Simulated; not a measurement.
**GaH₃+ (doublet): one geometry, many settings at angle H3–Ga1–H4 = 102.3°**

What do other methods and options give for GaH₃+ (doublet) at this geometry, and how long do they take?

Method: the settings change from run to run; program: unnamed code, Gaussian basis.

21 further runs of the same task are left out: 7 for a known fault of the program, 10 that didn't finish, 4 set aside as unsound or not needed.

## (1) The geometry

The geometry derives from a PBE0/def2-TZVP stationary point (not a proven minimum). One angle is set to the value named; bond lengths are kept. No spin-orbit coupling is included. The filled d shell of Ga may be among the frozen orbitals whatever the setting's name suggests; the logs give the count.

4 atoms, charge 1, spin multiplicity 2.

Atoms are counted from 1 here; the program's logs count them from 0.

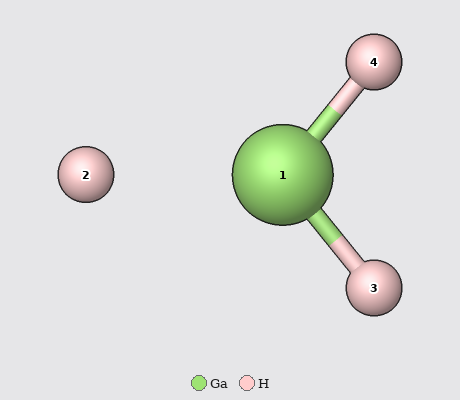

The structure; gallium green, hydrogen pink; atoms are numbered from 1 in the order of the file.

## (2) CCSD on UHF/aug-cc-pVDZ

File in.yaml:

```yaml
crystal:
  periodic: [false, false, false]
  atoms:
    - {symbol: Ga, position_ang: [0.000000, 0.002086, 0.000000]}
    - {symbol: H, position_ang: [0.000000, -2.070505, 0.000000]}
    - {symbol: H, position_ang: [0.000000, 0.963112, -1.193142]}
    - {symbol: H, position_ang: [0.000000, 0.963112, 1.193142]}
basis:
  gaussian: {orbitals: aug-cc-pVDZ}
total_charge: 1
magnetization: {spin_polarized: true, initial_magnetization: 1}
correlation: {method: ccsd, electrons: valence}
accuracy: high
```

Launch:

```bash
> dft run in.yaml --threads 1 --pin off --events-out ev --progress --plain --max-ram 2393MiB
```

Standard output, shortened:

```text
Functional definition: HF
  name "HF"
  cite "Fock, Z. Phys. 61, 126 (1930) doi:10.1007/BF01340294"
  parent pbe
[...]
1246 factors; integrals over basis functions are off by at most 4.3e-9 eV
[...]
mean field -52369.20756818 eV, -1924.5328810067 hartree, gradient 1.6e-8 eV, S^2 0.756310; 3 other end points of the search recorded, 0 dependent functions left out
determinant -52369.20756818 eV, -1924.5328810067 hartree, with singles and doubles -52371.89810604 eV, -1924.6317564493 hartree
determinant -52368.43188617 eV, -1924.5043752186 hartree, with singles and doubles -52371.36274114 eV, -1924.6120821523 hartree
determinant -52369.20756818 eV, -1924.5328810067 hartree, with singles and doubles -52371.90060931 eV, -1924.6318484431 hartree
determinant -52368.43188617 eV, -1924.5043752186 hartree, with singles and doubles -52371.36300143 eV, -1924.6120917177 hartree
9 core orbitals not correlated: weight in the atoms' cores, before any rotation towards them, 1.000 or more for the frozen orbitals, at most 0.000 for the correlated occupied ones
reference -52369.20756818 eV, -1924.5328810067 hartree; 8, 7 occupied and 46, 47 virtual orbitals, 1246 factors
second order -2.12461334 eV of doubles, -0.00000000 eV of singles
cycle   1  -2.69304232 eV  change   -1.2e-6 eV  update   1.7e-6
[...]
cycle  14  -2.69304326 eV  change  -8.8e-10 eV  update  9.1e-10
Total energy: -52371.90061143 eV, -1924.6318485209 hartree
```

It took 34 s on 1 thread of Intel Xeon at 2.50GHz, shared host; peak memory 0.31 GiB.

From the report: ⟨S²⟩ of the determinant 0.756 (pure doublet: 0.75); correlation -2.6930 eV; T1 0.013; largest double amplitude 0.06.

## (3) MP2 on UHF/cc-pVDZ

in.yaml: that of step 2 with these lines changed.

```diff
@@ -8,6 +8,5 @@
 basis:
-  gaussian: {orbitals: aug-cc-pVDZ}
+  gaussian: {orbitals: cc-pVDZ}
 total_charge: 1
 magnetization: {spin_polarized: true, initial_magnetization: 1}
-correlation: {method: ccsd, electrons: valence}
-accuracy: high
+correlation: {method: mp2, electrons: outside_noble_gas}
```

Launched as before.

Standard output:

```text
Functional definition: HF
  name "HF"
  cite "Fock, Z. Phys. 61, 126 (1930) doi:10.1007/BF01340294"
  parent pbe
  exchange = exact_x
  correlation = 0
450 factors; integrals over basis functions are off by at most 1.4e-3 eV
mean field evaluation 1: about -52367.8420 eV, gradient 8.9e0 eV
mean field evaluation 2: about -52367.8493 eV, gradient 8.9e0 eV
mean field evaluation 4: about -52369.1189 eV, gradient 1.1e0 eV
mean field evaluation 8: about -52369.1502 eV, gradient 2.4e-3 eV
mean field evaluation 16: about -52369.1496 eV, gradient 1.0e-1 eV
mean field -52369.15024518 eV, -1924.5307744255 hartree, gradient 4.8e-6 eV, S^2 0.756116; 3 other end points of the search recorded, 0 dependent functions left out
14 core orbitals not correlated: weight in the atoms' cores, before any rotation towards them, 0.999 or more for the frozen orbitals, at most 0.001 for the correlated occupied ones
reference -52369.15024518 eV, -1924.5307744255 hartree; 3, 2 occupied and 25, 26 virtual orbitals, 450 factors
second order -1.47448114 eV of doubles, -0.00000000 eV of singles
Total energy: -52370.62472632 eV, -1924.5849606080 hartree
```

It took 4 s on 1 thread of Intel Xeon at 2.50GHz, shared host.

From the report: ⟨S²⟩ of the determinant 0.756 (pure doublet: 0.75).

## (4) BCCD(T)/6-31G

in.yaml: that of step 3 with these lines changed.

```diff
@@ -8,5 +8,6 @@
 basis:
-  gaussian: {orbitals: cc-pVDZ}
+  gaussian: {orbitals: 6-31G, fitting: {mean_field: def2-universal-jkfit}}
 total_charge: 1
 magnetization: {spin_polarized: true, initial_magnetization: 1}
-correlation: {method: mp2, electrons: outside_noble_gas}
+hamiltonian: {xc: {name: r2SCAN}, pseudopotentials: {relativity: none}}
+correlation: {method: bccd_t, electrons: outside_noble_gas, diis_vectors: 4}
```

Same command.

Standard output, shortened:

```text
Functional definition: r2SCAN
  name "r2SCAN"
  cite "Furness, Kaplan, Ning, Perdew & Sun, J. Phys. Chem. Lett. 11, 8208 (2020) doi:10.1021/acs.jpclett.0c02405"
  cite "Furness, Kaplan, Ning, Perdew & Sun, J. Phys. Chem. Lett. 11, 9248 (2020) doi:10.1021/acs.jpclett.0c03077"
  parent r2scan
[...]
320 factors; integrals over basis functions are off by at most 1.3e-1 eV
[...]
mean field -52404.03055018 eV, -1925.8126019916 hartree, gradient 2.6e-6 eV, S^2 0.784241; 8 other end points of the search recorded, 0 dependent functions left out
14 core orbitals not correlated: weight in the atoms' cores, before any rotation towards them, 0.994 or more for the frozen orbitals, at most 0.002 for the correlated occupied ones
reference -52360.34971413 eV, -1924.2073608747 hartree; 3, 2 occupied and 18, 19 virtual orbitals, 320 factors
second order -1.04041284 eV of doubles, -0.19597282 eV of singles
cycle   1  -1.51865913 eV  change   -2.9e-1 eV  update   5.6e-2
[...]
cycle  20  -1.73162553 eV  change    3.1e-6 eV  update   3.1e-6
perturbative correction -0.01936688 eV, -0.0007117197 hartree
Total energy: -52362.10070655 eV, -1924.2717086590 hartree
```

Wall time 19 s (1 thread of Intel Xeon at 2.50GHz, shared host).

From the report: ⟨S²⟩ of the determinant 0.784 (pure doublet: 0.75); correlation -1.7510 eV; largest double amplitude 0.07.

## (5) CCSDT(Q) on UHF/def2-SVP

File in.yaml:

```yaml
crystal:
  periodic: [false, false, false]
  atoms:
    - {symbol: Ga, position_ang: [0.000000, 0.002086, 0.000000]}
    - {symbol: H, position_ang: [0.000000, -2.070505, 0.000000]}
    - {symbol: H, position_ang: [0.000000, 0.963112, -1.193142]}
    - {symbol: H, position_ang: [0.000000, 0.963112, 1.193142]}
basis:
  gaussian: {orbitals: def2-SVP}
total_charge: 1
magnetization: {spin_polarized: true, initial_magnetization: 1}
correlation: {method: ccsdt_q, electrons: outside_noble_gas}
output: {forces: true}
```

Launched as before.

Standard output, shortened:

```text
Functional definition: HF
  name "HF"
  cite "Fock, Z. Phys. 61, 126 (1930) doi:10.1007/BF01340294"
  parent pbe
[...]
783 factors; integrals over basis functions are off by at most 2.2e-7 eV
[...]
mean field -52363.27721778 eV, -1924.3149446493 hartree, gradient 3.3e-6 eV, S^2 0.756109; 3 other end points of the search recorded, 0 dependent functions left out
determinant -52363.27721778 eV, -1924.3149446493 hartree, with singles and doubles -52365.31892910 eV, -1924.3899761563 hartree
determinant -52362.50067959 eV, -1924.2864073974 hartree, with singles and doubles -52364.73760532 eV, -1924.3686129016 hartree
14 core orbitals not correlated: weight in the atoms' cores, before any rotation towards them, 0.999 or more for the frozen orbitals, at most 0.001 for the correlated occupied ones
reference -52363.27721778 eV, -1924.3149446493 hartree; 3, 2 occupied and 30, 31 virtual orbitals, 783 factors
second order -1.48888651 eV of doubles, -0.00000000 eV of singles
cycle   1  -1.82876854 eV  change   -3.4e-1 eV  update   5.4e-2
[...]
cycle  17  -2.05518965 eV  change   -7.6e-8 eV  update   1.5e-7
perturbative correction -0.00039171 eV, -0.0000143953 hartree
[...]
Total energy: -52365.33279915 eV, -1924.3904858713 hartree
Atom 0 at     0.000000     0.002086     0.000000 Å, force    -0.000000     1.064842    -0.000000 eV/Å
Atom 1 at     0.000000    -2.070505     0.000000 Å, force    -0.000000     0.241628     0.000000 eV/Å
Atom 2 at     0.000000     0.963112    -1.193142 Å, force    -0.000000    -0.653235    -1.707841 eV/Å
Atom 3 at     0.000000     0.963112     1.193142 Å, force    -0.000000    -0.653235     1.707841 eV/Å
Dipole moment:     0.000000    -0.606027     0.000000 e Å
```

It took 54 s on 1 thread of Intel Xeon at 2.50GHz, shared host; peak memory 0.45 GiB.

From the report: ⟨S²⟩ of the determinant 0.756 (pure doublet: 0.75); correlation -2.0556 eV; T1 0.021; largest double amplitude 0.06.

## (6) BCCD(T) on ROHF/aug-cc-pVDZ

in.yaml: that of step 5 with these lines changed.

```diff
@@ -8,6 +8,6 @@
 basis:
-  gaussian: {orbitals: def2-SVP}
+  gaussian: {orbitals: aug-cc-pVDZ}
 total_charge: 1
-magnetization: {spin_polarized: true, initial_magnetization: 1}
-correlation: {method: ccsdt_q, electrons: outside_noble_gas}
-output: {forces: true}
+magnetization: {spin_polarized: false, initial_magnetization: 1}
+correlation: {method: bccd_t, electrons: outside_noble_gas}
+accuracy: high
```

Same command.

Standard output, shortened:

```text
Functional definition: HF
  name "HF"
  cite "Fock, Z. Phys. 61, 126 (1930) doi:10.1007/BF01340294"
  parent pbe
[...]
1246 factors; integrals over basis functions are off by at most 4.3e-9 eV
[...]
mean field -52369.18899123 eV, -1924.5321983165 hartree, gradient 1.3e-8 eV, S^2 0.750000; 5 other end points of the search recorded, 0 dependent functions left out
[...]
determinant -52369.18899123 eV, -1924.5321983165 hartree, with singles and doubles -52371.30450692 eV, -1924.6099420840 hartree
determinant -52368.14737655 eV, -1924.4939196831 hartree, with singles and doubles -52370.84179888 eV, -1924.5929378772 hartree
determinant -52368.08637095 eV, -1924.4916777685 hartree, with singles and doubles -52371.06401362 eV, -1924.6011041182 hartree
determinant -52367.99719220 eV, -1924.4884005099 hartree, with singles and doubles -52370.71861473 eV, -1924.5884109433 hartree
[...]
determinant -52369.18899123 eV, -1924.5321983165 hartree, with singles and doubles -52371.28162970 eV, -1924.6091013617 hartree
determinant -52368.14737655 eV, -1924.4939196831 hartree, with singles and doubles -52370.70040766 eV, -1924.5877418457 hartree
determinant -52368.08637095 eV, -1924.4916777685 hartree, with singles and doubles -52371.25413851 eV, -1924.6080910792 hartree
14 core orbitals not correlated: weight in the atoms' cores, before any rotation towards them, 0.999 or more for the frozen orbitals, at most 0.001 for the correlated occupied ones
reference -52369.18899123 eV, -1924.5321983165 hartree; 3, 2 occupied and 46, 47 virtual orbitals, 1246 factors
second order -1.53119469 eV of doubles, -0.00698226 eV of singles
cycle   1  -2.09340954 eV  change   -7.7e-4 eV  update   5.0e-3
[...]
cycle  23  -2.09115667 eV  change  -1.3e-10 eV  update  2.8e-10
perturbative correction -0.03220088 eV, -0.0011833603 hartree
Total energy: -52371.31234878 eV, -1924.6102302671 hartree
```

Wall time 42 s (1 thread of Intel Xeon at 2.50GHz, shared host); peak memory 0.33 GiB.

From the report: correlation -2.1234 eV; largest double amplitude 0.06.

## (7) The runs in one table

Where basis and cores are those of an earlier FCI/aug-cc-pVDZ run (-52371.3247 eV), and the state is the same kind, the miss against it is given.

```csv
level,correlated,functions,energy (eV),from FCI (meV),time
CCSD on UHF/aug-cc-pVDZ,valence,63,-52371.9006,,34 s
MP2 on UHF/cc-pVDZ,outside noble gas,42,-52370.6247,,4 s
BCCD(T)/6-31G (on r2SCAN orbitals),outside noble gas,35,-52362.1007,,19 s
CCSDT(Q) on UHF/def2-SVP,outside noble gas,47,-52365.3328,,54 s
BCCD(T) on ROHF/aug-cc-pVDZ,outside noble gas,63,-52371.3123,12.4,42 s
```

## (8) Summary of results

```
quantity                           value
    runs                               5
quickest         MP2 on UHF/cc-pVDZ, 4 s
 slowest  CCSDT(Q) on UHF/def2-SVP, 54 s
```

What this shows: Total energies in different bases, with other cores or another treatment of relativity can't be set against each other. CCSDT(Q) on UHF/def2-SVP took 13 times as long as MP2 on UHF/cc-pVDZ; the jobs differ in more than the method.
